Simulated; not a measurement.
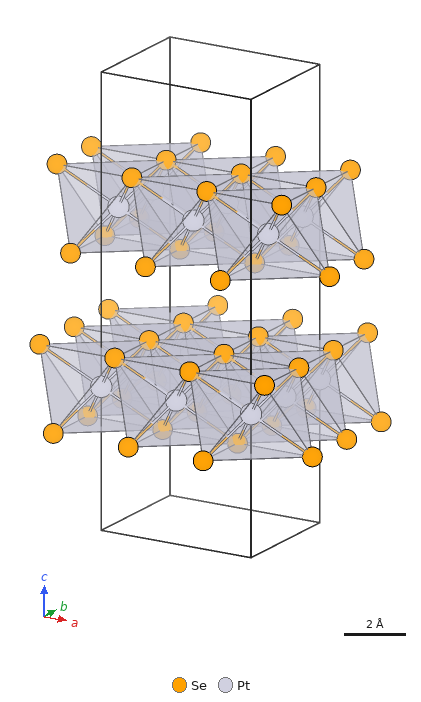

Fig. 1: The input geometry (polyhedral view of the 2 × 2 repeat of the cell, with the vacuum cut short, seen slightly off an axis; polyhedra are completed across the faces of the cell). An atom can appear more than once, as a periodic image.

# Geometry relaxation of PtSe2 (part 1 of 3)

PtSe2 (slab, 6 atoms in the cell), computed with DFT PBE+D3(BJ), scalar-relativistic, plane waves, PAW, no spin polarisation.

The structure derives from an entry of the Crystallography Open Database. The input holds or restrains some coordinates. Forces given for the steps count only the free coordinates.

## Log
```
Engine: dft, x86_64-unknown-linux-gnu
Pseudopotentials: kind: paw
Pseudopotential: Se, paw, valence charge 16, recommended cutoff 420 eV (normal), Se.paw
Pseudopotential: Pt, paw, valence charge 18, recommended cutoff 420 eV (normal), Pt.paw
Functional definition: PBE
  parameter kappa = 0.804
  parameter beta = 0.06672455060314922
  exchange = pbe_x(kappa = kappa, mu = beta*pi^2/3)
  correlation = pbe_c(beta = beta)
Crystal: 6 atoms, lattice volume = 271.310 Å³
Basis set: ecut = 420 eV, 5357 PW (Γ), exchange–correlation on 50×50×320 points (8 copies of the dense FFT grid, shifted against one another)
Bands: 60, of which v1, the nominal top of the filled ones, is band 50 counted from 1 (49 counted from 0)
Symmetry: 2 space group operations
k-points: 25 of 81 (time reversal used)
Non-local potential: Se, projectors of the file, l = 0: 2, l = 1: 2, l = 2: 3, l = 3: 1
Non-local potential: Pt, projectors of the file, l = 0: 3, l = 1: 2, l = 2: 2, l = 3: 1
PAW form: soft (Blöchl's): semilocal exchange-correlation on the pseudo side does not see the compensation charge
PAW one-centre angular grid: Se, 590 points (default); XC on 64 Gauss nodes
PAW one-centre angular grid: Pt, 590 points (default); XC on 64 Gauss nodes
Initial density: superposition of atomic densities (neutral atoms: chi_scale 0, normalization atom), corrected by the library's trained network
Initial wavefunctions: pseudopotential atomic-orbital guess
Functional: x = pbe(κ = 0.804, μ = 0.2195149727645171), c = pbe(β = 0.06672455060314922)
SCF iter   1: F=—  HF=-46926.760514 eV  |F-HF|=—  |Δ(HF+E_count)|=         —  Δρ=2.07e-3  dr2=2.95e-2  ethr=1.77e-3  p=0.000 e·Å  D=7.69e-7 V/Å  ΔV_dip=-0.00 eV  dr2_dipole=1.77e-7  V_vac-E_F(+/−)=4.78/4.78 eV  ⟨swp⟩=7.8  Hψ=5959  notcnv=0  defer=11
efield: sawtooth ramp at fractional position 0.8619 (placed from the atoms, in the widest stretch of the axis that holds none; the zero of the levels goes with the place), width 0.0400; the density the first Hamiltonian is built on has a dipole p = 0.000 e·Å; the dipole correction subtracts the counter field D = 7.69e-7 V/Å, which shifts the + side's vacuum level by -0.00 eV against the − side's; the planar-averaged density in the ramp window peaks in size at 2.4e-5 e/Å³
preconditioner: auto → Resta (q_TF=auto, 2.310 Å⁻¹)  ε∞=3.5  [insulator: Δε(μ)=0.654 eV  Ē_g=9.525 eV  σ=0.050 eV  W_gap=1.00  n_scr=70 (ndim 8)  ℏωp=15.0 eV  f_vac=0.514  D(μ)=0.00/eV (n_scr^D=0)  ε∞_Penn≈3.5  vacuum switching on, ρ_ref=6.6e-3 e/Å³]
SCF iter   2: F=—  HF=-46926.759929 eV  |F-HF|=—  |Δ(HF+E_count)|=   5.85e-4  Δρ=1.47e-3  dr2=2.95e-2  ethr=2.95e-5  p=0.000 e·Å  D=7.66e-5 V/Å  ΔV_dip=-0.00 eV  dr2_dipole=1.28e-6  V_vac-E_F(+/−)=4.87/4.87 eV  ⟨swp⟩=2.0  Hψ=2291  notcnv=0  defer=145
SCF iter   3: F=—  HF=-46926.757919 eV  |F-HF|=—  |Δ(HF+E_count)|=   2.01e-3  Δρ=6.64e-4  dr2=2.77e-3  ethr=2.95e-5  p=-0.000 e·Å  D=-3.22e-5 V/Å  ΔV_dip=0.00 eV  dr2_dipole=3.19e-7  V_vac-E_F(+/−)=4.81/4.80 eV  ⟨swp⟩=2.0  Hψ=1557  notcnv=0  defer=145
SCF iter   4: F=—  HF=-46926.758243 eV  |F-HF|=—  |Δ(HF+E_count)|=   3.24e-4  Δρ=4.87e-4  dr2=1.05e-3  ethr=2.77e-6  p=0.000 e·Å  D=9.37e-5 V/Å  ΔV_dip=-0.00 eV  dr2_dipole=2.00e-6  V_vac-E_F(+/−)=4.80/4.80 eV  ⟨swp⟩=2.0  Hψ=1832  notcnv=0  defer=145
SCF iter   5: F=—  HF=-46926.758145 eV  |F-HF|=—  |Δ(HF+E_count)|=   9.76e-5  Δρ=9.18e-5  dr2=2.81e-5  ethr=1.05e-6  p=-0.000 e·Å  D=-5.37e-5 V/Å  ΔV_dip=0.00 eV  dr2_dipole=8.35e-7  V_vac-E_F(+/−)=4.80/4.80 eV  ⟨swp⟩=2.0  Hψ=1796  notcnv=0  defer=145
SCF iter   6: F=—  HF=-46926.758224 eV  |F-HF|=—  |Δ(HF+E_count)|=   7.91e-5  Δρ=5.10e-5  dr2=3.37e-5  ethr=2.81e-8  p=0.000 e·Å  D=2.68e-4 V/Å  ΔV_dip=-0.01 eV  dr2_dipole=1.74e-5  V_vac-E_F(+/−)=4.80/4.81 eV  ⟨swp⟩=2.6  Hψ=1937  notcnv=0  defer=145
SCF iter   7: F=—  HF=-46926.758229 eV  |F-HF|=—  |Δ(HF+E_count)|=   5.43e-6  Δρ=4.08e-5  dr2=3.13e-5  ethr=2.81e-8  p=-0.000 e·Å  D=-2.69e-4 V/Å  ΔV_dip=0.01 eV  dr2_dipole=1.79e-5  V_vac-E_F(+/−)=4.81/4.80 eV  ⟨swp⟩=2.0  Hψ=1750  notcnv=0  defer=145
SCF iter   8: F=—  HF=-46926.758228 eV  |F-HF|=—  |Δ(HF+E_count)|=   1.25e-6  Δρ=1.94e-5  dr2=5.80e-6  ethr=2.81e-8  p=-0.000 e·Å  D=-1.11e-4 V/Å  ΔV_dip=0.00 eV  dr2_dipole=3.08e-6  V_vac-E_F(+/−)=4.81/4.80 eV  ⟨swp⟩=1.2  Hψ=1375  notcnv=0  defer=145
SCF iter   9: F=—  HF=-46926.758228 eV  |F-HF|=—  |Δ(HF+E_count)|=   2.76e-7  Δρ=5.26e-6  dr2=3.52e-7  ethr=5.80e-9  p=-0.000 e·Å  D=-2.34e-5 V/Å  ΔV_dip=0.00 eV  dr2_dipole=1.65e-7  V_vac-E_F(+/−)=4.81/4.80 eV  ⟨swp⟩=2.0  Hψ=1652  notcnv=0  defer=145
iter 10 did not close the SCF: its close was put off until two iterations running show no level that it waits for move by more than its bar (scf_convergence_deferred on its scf_iter line)
SCF iter  10: F=-46926.758229 eV  HF=-46926.758229 eV  |F-HF|=5.97e-9  |Δ(HF+E_count)|=   2.98e-8  Δρ=9.20e-7  dr2=7.71e-9  ethr=2.25e-10  p=-0.000 e·Å  D=-1.77e-6 V/Å  ΔV_dip=0.00 eV  dr2_dipole=2.40e-9  V_vac-E_F(+/−)=4.80/4.80 eV  ⟨swp⟩=19.0  Hψ=11826  notcnv=0
iter 11 did not close the SCF: its close was put off until two iterations running show no level that it waits for move by more than its bar (scf_convergence_deferred on its scf_iter line)
SCF iter  11: F=-46926.758229 eV  HF=-46926.758229 eV  |F-HF|=1.60e-10  |Δ(HF+E_count)|=   1.08e-9  Δρ=3.86e-7  dr2=1.26e-9  ethr=7.71e-12  p=0.000 e·Å  D=1.42e-6 V/Å  ΔV_dip=-0.00 eV  dr2_dipole=3.58e-11  V_vac-E_F(+/−)=4.80/4.80 eV  ⟨swp⟩=6.9  Hψ=8656  notcnv=0
SCF iter  12: F=-46926.758229 eV  HF=-46926.758229 eV  |F-HF|=1.20e-9  |Δ(HF+E_count)|=  7.64e-10  Δρ=3.57e-7  dr2=1.41e-9  ethr=1.26e-12  p=0.000 e·Å  D=1.78e-6 V/Å  ΔV_dip=-0.00 eV  dr2_dipole=2.37e-14  V_vac-E_F(+/−)=4.80/4.80 eV  ⟨swp⟩=6.5  Hψ=8212  notcnv=0
SCF 1 converged in 12 iterations: F = -46926.758229 eV  dr2 = 1.41e-9
  greatest PAW one-centre occupation: 1.000 electrons in one spin orbital (limit 2), on the Pt atom at site 1 (counted from 0), in its partial waves of l = 0
relax step   1: F+E_penalty+E_count = -46926.75822852 eV  Δ(F+E_penalty+E_count) = +0.000e0 eV  max|allowed force component| = 4.307e-2 eV/Å  Δτ_max = 0.0000 Å  (12 SCF iters, dr2 threshold 2.25e-7 eV, accepted)
Initial density: handed on by an earlier stage of this run
Initial wavefunctions: those handed on with the density
iter 1 solved again at ethr=1.95e-4 eV; its pass at ethr=3.10e-3 eV (dr2=1.95e-1 eV) is discarded
SCF iter   1: F=—  HF=-46926.763517 eV  |F-HF|=—  |Δ(HF+E_count)|=         —  Δρ=1.77e-2  dr2=1.94e-1  ethr=1.95e-4  p=-0.000 e·Å  D=-6.82e-6 V/Å  ΔV_dip=0.00 eV  dr2_dipole=5.71e-5  V_vac-E_F(+/−)=4.86/4.86 eV  ⟨swp⟩=1.8  Hψ=5414  notcnv=0  defer=149
efield: sawtooth ramp at fractional position 0.8619 (handed on by an earlier solve), width 0.0400; the density the first Hamiltonian is built on has a dipole p = -0.000 e·Å; the dipole correction subtracts the counter field D = -6.82e-6 V/Å, which shifts the + side's vacuum level by +0.00 eV against the − side's; the planar-averaged density in the ramp window peaks in size at 2.5e-5 e/Å³
preconditioner: auto → Resta (q_TF=auto, 2.310 Å⁻¹)  ε∞=3.5  [insulator: Δε(μ)=0.848 eV  Ē_g=9.548 eV  σ=0.050 eV  W_gap=1.00  n_scr=70 (ndim 8)  ℏωp=15.0 eV  f_vac=0.516  D(μ)=0.00/eV (n_scr^D=0)  ε∞_Penn≈3.5  vacuum switching on, ρ_ref=6.6e-3 e/Å³]
SCF iter   2: F=—  HF=-46926.756017 eV  |F-HF|=—  |Δ(HF+E_count)|=   7.50e-3  Δρ=9.04e-3  dr2=4.97e-2  ethr=1.94e-4  p=-0.002 e·Å  D=-1.37e-3 V/Å  ΔV_dip=0.03 eV  dr2_dipole=8.58e-7  V_vac-E_F(+/−)=4.89/4.86 eV  ⟨swp⟩=2.0  Hψ=1731  notcnv=0  defer=149
SCF iter   3: F=—  HF=-46926.764768 eV  |F-HF|=—  |Δ(HF+E_count)|=   8.75e-3  Δρ=3.12e-3  dr2=4.34e-2  ethr=4.97e-5  p=-0.001 e·Å  D=-3.77e-4 V/Å  ΔV_dip=0.01 eV  dr2_dipole=1.28e-4  V_vac-E_F(+/−)=4.89/4.88 eV  ⟨swp⟩=2.0  Hψ=2575  notcnv=0  defer=149
SCF iter   4: F=—  HF=-46926.758959 eV  |F-HF|=—  |Δ(HF+E_count)|=   5.81e-3  Δρ=5.82e-4  dr2=2.58e-3  ethr=4.34e-5  p=-0.003 e·Å  D=-1.74e-3 V/Å  ΔV_dip=0.04 eV  dr2_dipole=6.88e-5  V_vac-E_F(+/−)=4.88/4.84 eV  ⟨swp⟩=2.0  Hψ=1929  notcnv=0  defer=150
SCF iter   5: F=—  HF=-46926.758915 eV  |F-HF|=—  |Δ(HF+E_count)|=   4.36e-5  Δρ=3.23e-4  dr2=9.93e-4  ethr=2.58e-6  p=-0.001 e·Å  D=-5.70e-4 V/Å  ΔV_dip=0.01 eV  dr2_dipole=1.50e-5  V_vac-E_F(+/−)=4.89/4.87 eV  ⟨swp⟩=1.9  Hψ=1758  notcnv=0  defer=150
SCF iter   6: F=—  HF=-46926.758886 eV  |F-HF|=—  |Δ(HF+E_count)|=   2.88e-5  Δρ=1.53e-4  dr2=2.13e-4  ethr=9.93e-7  p=-0.001 e·Å  D=-5.61e-4 V/Å  ΔV_dip=0.01 eV  dr2_dipole=1.33e-6  V_vac-E_F(+/−)=4.88/4.87 eV  ⟨swp⟩=1.7  Hψ=1440  notcnv=0  defer=150
SCF iter   7: F=—  HF=-46926.758881 eV  |F-HF|=—  |Δ(HF+E_count)|=   4.98e-6  Δρ=7.53e-5  dr2=8.85e-5  ethr=2.13e-7  p=0.000 e·Å  D=1.61e-4 V/Å  ΔV_dip=-0.00 eV  dr2_dipole=4.04e-5  V_vac-E_F(+/−)=4.86/4.87 eV  ⟨swp⟩=2.0  Hψ=1826  notcnv=0  defer=150
SCF iter   8: F=—  HF=-46926.758936 eV  |F-HF|=—  |Δ(HF+E_count)|=   5.53e-5  Δρ=2.10e-5  dr2=2.00e-6  ethr=8.85e-8  p=-0.000 e·Å  D=-1.77e-4 V/Å  ΔV_dip=0.00 eV  dr2_dipole=2.06e-8  V_vac-E_F(+/−)=4.87/4.86 eV  ⟨swp⟩=2.0  Hψ=1623  notcnv=0  defer=150
SCF iter   9: F=—  HF=-46926.758937 eV  |F-HF|=—  |Δ(HF+E_count)|=   1.01e-6  Δρ=1.18e-5  dr2=4.19e-7  ethr=2.00e-9  p=-0.000 e·Å  D=-1.11e-4 V/Å  ΔV_dip=0.00 eV  dr2_dipole=9.82e-9  V_vac-E_F(+/−)=4.87/4.86 eV  ⟨swp⟩=2.0  Hψ=1827  notcnv=0  defer=150
SCF iter  10: F=-46926.758938 eV  HF=-46926.758938 eV  |F-HF|=3.03e-8  |Δ(HF+E_count)|=   2.93e-7  Δρ=5.00e-6  dr2=8.82e-8  ethr=1.16e-10  p=-0.000 e·Å  D=-1.03e-4 V/Å  ΔV_dip=0.00 eV  dr2_dipole=1.36e-9  V_vac-E_F(+/−)=4.87/4.86 eV  ⟨swp⟩=18.8  Hψ=11671  notcnv=0
SCF 2 converged in 10 iterations: F = -46926.758938 eV  dr2 = 8.82e-8
relax step   2: F+E_penalty+E_count = -46926.75893779 eV  Δ(F+E_penalty+E_count) = -7.093e-4 eV  max|allowed force component| = 1.286e-1 eV/Å  Δτ_max = 0.1950 Å  (10 SCF iters, dr2 threshold 1.16e-7 eV, accepted)
SCF iter   1: F=—  HF=-46926.763009 eV  |F-HF|=—  |Δ(HF+E_count)|=         —  Δρ=5.76e-3  dr2=1.91e-2  ethr=1.94e-4  p=-0.000 e·Å  D=-1.08e-4 V/Å  ΔV_dip=0.00 eV  dr2_dipole=3.14e-5  V_vac-E_F(+/−)=4.85/4.85 eV  ⟨swp⟩=4.0  Hψ=3037  notcnv=0  defer=150
efield: sawtooth ramp at fractional position 0.8619 (handed on by an earlier solve), width 0.0400; the density the first Hamiltonian is built on has a dipole p = -0.000 e·Å; the dipole correction subtracts the counter field D = -1.08e-4 V/Å, which shifts the + side's vacuum level by +0.00 eV against the − side's; the planar-averaged density in the ramp window peaks in size at 2.0e-5 e/Å³
preconditioner: auto → Resta (q_TF=auto, 2.310 Å⁻¹)  ε∞=3.5  [insulator: Δε(μ)=0.768 eV  Ē_g=9.532 eV  σ=0.050 eV  W_gap=1.00  n_scr=70 (ndim 8)  ℏωp=15.0 eV  f_vac=0.513  D(μ)=0.00/eV (n_scr^D=0)  ε∞_Penn≈3.5  vacuum switching on, ρ_ref=6.6e-3 e/Å³]
SCF iter   2: F=—  HF=-46926.761656 eV  |F-HF|=—  |Δ(HF+E_count)|=   1.35e-3  Δρ=2.99e-3  dr2=5.02e-3  ethr=1.91e-5  p=0.001 e·Å  D=8.23e-4 V/Å  ΔV_dip=-0.02 eV  dr2_dipole=6.05e-5  V_vac-E_F(+/−)=4.84/4.86 eV  ⟨swp⟩=2.0  Hψ=2058  notcnv=0  defer=150
SCF iter   3: F=—  HF=-46926.762707 eV  |F-HF|=—  |Δ(HF+E_count)|=   1.05e-3  Δρ=8.25e-4  dr2=8.93e-3  ethr=5.02e-6  p=-0.005 e·Å  D=-3.10e-3 V/Å  ΔV_dip=0.07 eV  dr2_dipole=2.76e-3  V_vac-E_F(+/−)=4.87/4.80 eV  ⟨swp⟩=2.0  Hψ=2425  notcnv=0  defer=150  recentre
SCF iter   4: F=—  HF=-46926.761826 eV  |F-HF|=—  |Δ(HF+E_count)|=   8.82e-4  Δρ=2.20e-4  dr2=2.25e-4  ethr=5.02e-6  p=0.001 e·Å  D=9.53e-4 V/Å  ΔV_dip=-0.02 eV  dr2_dipole=9.15e-5  V_vac-E_F(+/−)=4.84/4.86 eV  ⟨swp⟩=2.0  Hψ=1607  notcnv=0  defer=150
SCF iter   5: F=—  HF=-46926.761861 eV  |F-HF|=—  |Δ(HF+E_count)|=   3.51e-5  Δρ=1.13e-4  dr2=6.85e-5  ethr=2.25e-7  p=-0.000 e·Å  D=-2.16e-5 V/Å  ΔV_dip=0.00 eV  dr2_dipole=1.10e-5  V_vac-E_F(+/−)=4.85/4.85 eV  ⟨swp⟩=2.0  Hψ=1798  notcnv=0  defer=150
SCF iter   6: F=—  HF=-46926.761861 eV  |F-HF|=—  |Δ(HF+E_count)|=   9.84e-9  Δρ=5.40e-5  dr2=2.90e-5  ethr=6.85e-8  p=0.000 e·Å  D=1.65e-4 V/Å  ΔV_dip=-0.00 eV  dr2_dipole=1.08e-6  V_vac-E_F(+/−)=4.85/4.85 eV  ⟨swp⟩=2.0  Hψ=1841  notcnv=0  defer=150
SCF iter   7: F=—  HF=-46926.761859 eV  |F-HF|=—  |Δ(HF+E_count)|=   1.85e-6  Δρ=2.64e-5  dr2=1.58e-6  ethr=2.90e-8  p=0.000 e·Å  D=8.43e-5 V/Å  ΔV_dip=-0.00 eV  dr2_dipole=3.16e-9  V_vac-E_F(+/−)=4.85/4.85 eV  ⟨swp⟩=2.0  Hψ=1622  notcnv=0  defer=150
SCF iter   8: F=-46926.761860 eV  HF=-46926.761860 eV  |F-HF|=5.80e-8  |Δ(HF+E_count)|=   9.02e-7  Δρ=7.95e-6  dr2=3.30e-7  ethr=1.03e-9  p=0.000 e·Å  D=4.37e-5 V/Å  ΔV_dip=-0.00 eV  dr2_dipole=5.56e-10  V_vac-E_F(+/−)=4.85/4.85 eV  ⟨swp⟩=19.2  Hψ=14080  notcnv=0
SCF 3 converged in 8 iterations: F = -46926.761860 eV  dr2 = 3.30e-7
  Residual-converged pass: ⟨swp⟩=1.0  Hψ=1600  notcnv=0  max |occ|·‖R‖ = 7.1e-9 eV (tolerance 1.0e-8 eV)  dr2=3.30e-7  dr2_onsite=1.54e-8  max |Δocc| = 2.8e-37
  greatest PAW one-centre occupation: 1.000 electrons in one spin orbital (limit 2), on the Pt atom at site 4 (counted from 0), in its partial waves of l = 0
relax step   3: F+E_penalty+E_count = -46926.76185995 eV  Δ(F+E_penalty+E_count) = -2.922e-3 eV  max|allowed force component| = 8.870e-3 eV/Å  Δτ_max = 0.0639 Å  (8 SCF iters, dr2 threshold 1.03e-6 eV, accepted)
SCF iter   1: F=—  HF=-46926.761881 eV  |F-HF|=—  |Δ(HF+E_count)|=         —  Δρ=9.10e-4  dr2=4.66e-4  ethr=4.55e-6  p=0.000 e·Å  D=4.34e-5 V/Å  ΔV_dip=-0.00 eV  dr2_dipole=1.64e-7  V_vac-E_F(+/−)=4.85/4.85 eV  ⟨swp⟩=2.1  Hψ=2576  notcnv=0  defer=150
efield: sawtooth ramp at fractional position 0.8619 (handed on by an earlier solve), width 0.0400; the density the first Hamiltonian is built on has a dipole p = 0.000 e·Å; the dipole correction subtracts the counter field D = 4.34e-5 V/Å, which shifts the + side's vacuum level by -0.00 eV against the − side's; the planar-averaged density in the ramp window peaks in size at 1.9e-5 e/Å³
preconditioner: auto → Resta (q_TF=auto, 2.310 Å⁻¹)  ε∞=3.5  [insulator: Δε(μ)=0.766 eV  Ē_g=9.534 eV  σ=0.050 eV  W_gap=1.00  n_scr=70 (ndim 8)  ℏωp=15.0 eV  f_vac=0.514  D(μ)=0.00/eV (n_scr^D=0)  ε∞_Penn≈3.5  vacuum switching on, ρ_ref=6.6e-3 e/Å³]
SCF iter   2: F=—  HF=-46926.761859 eV  |F-HF|=—  |Δ(HF+E_count)|=   2.20e-5  Δρ=4.73e-4  dr2=1.19e-4  ethr=4.66e-7  p=0.000 e·Å  D=1.16e-4 V/Å  ΔV_dip=-0.00 eV  dr2_dipole=2.17e-7  V_vac-E_F(+/−)=4.85/4.85 eV  ⟨swp⟩=2.0  Hψ=2031  notcnv=0  defer=150
SCF iter   3: F=—  HF=-46926.761874 eV  |F-HF|=—  |Δ(HF+E_count)|=   1.52e-5  Δρ=6.71e-5  dr2=8.20e-5  ethr=1.19e-7  p=-0.000 e·Å  D=-1.66e-4 V/Å  ΔV_dip=0.00 eV  dr2_dipole=1.02e-5  V_vac-E_F(+/−)=4.85/4.84 eV  ⟨swp⟩=2.0  Hψ=2421  notcnv=0  defer=150
SCF iter   4: F=—  HF=-46926.761861 eV  |F-HF|=—  |Δ(HF+E_count)|=   1.36e-5  Δρ=2.74e-5  dr2=4.05e-6  ethr=8.20e-8  p=0.000 e·Å  D=1.17e-4 V/Å  ΔV_dip=-0.00 eV  dr2_dipole=1.13e-6  V_vac-E_F(+/−)=4.85/4.85 eV  ⟨swp⟩=2.0  Hψ=1519  notcnv=0  defer=150
SCF iter   5: F=—  HF=-46926.761916 eV  |F-HF|=—  |Δ(HF+E_count)|=   5.57e-5  Δρ=1.58e-5  dr2=2.95e-6  ethr=4.05e-9  p=-0.000 e·Å  D=-3.65e-5 V/Å  ΔV_dip=0.00 eV  dr2_dipole=7.75e-7  V_vac-E_F(+/−)=4.85/4.85 eV  ⟨swp⟩=2.0  Hψ=1752  notcnv=0  defer=150
SCF iter   6: F=—  HF=-46926.761916 eV  |F-HF|=—  |Δ(HF+E_count)|=   2.54e-7  Δρ=6.38e-6  dr2=1.46e-7  ethr=2.95e-9  p=0.000 e·Å  D=2.72e-5 V/Å  ΔV_dip=-0.00 eV  dr2_dipole=2.85e-8  V_vac-E_F(+/−)=4.85/4.85 eV  ⟨swp⟩=2.0  Hψ=1534  notcnv=0  defer=150
SCF iter   7: F=—  HF=-46926.761916 eV  |F-HF|=—  |Δ(HF+E_count)|=   1.96e-8  Δρ=3.56e-6  dr2=4.21e-8  ethr=1.46e-10  p=0.000 e·Å  D=8.06e-6 V/Å  ΔV_dip=-0.00 eV  dr2_dipole=3.31e-10  V_vac-E_F(+/−)=4.85/4.85 eV  ⟨swp⟩=2.0  Hψ=1876  notcnv=0  defer=150
SCF iter   8: F=-46926.761916 eV  HF=-46926.761916 eV  |F-HF|=3.57e-9  |Δ(HF+E_count)|=   1.63e-8  Δρ=1.03e-6  dr2=4.25e-9  ethr=9.00e-12  p=0.000 e·Å  D=2.50e-6 V/Å  ΔV_dip=-0.00 eV  dr2_dipole=1.60e-11  V_vac-E_F(+/−)=4.85/4.85 eV  ⟨swp⟩=13.7  Hψ=10651  notcnv=0
SCF 4 converged in 8 iterations: F = -46926.761916 eV  dr2 = 4.25e-9
relax step   4: F+E_penalty+E_count = -46926.76191596 eV  Δ(F+E_penalty+E_count) = -5.601e-5 eV  max|allowed force component| = 1.071e-3 eV/Å  Δτ_max = 0.0098 Å  (8 SCF iters, accepted)
```

Cost: the PBE+D3(BJ) relaxation behind this (6 atoms in its input) took 3.1 min (wall time) on one thread of AMD EPYC 7R43 (Zen 3), with a peak memory of 0.69 GiB. Launch command: `dft run input.yaml --threads 1 --pin off --max-ram 3072MiB --backend cpu --events-out ev --progress --plain --runs-dir out`. The host was shared with other jobs. The program was a development build.
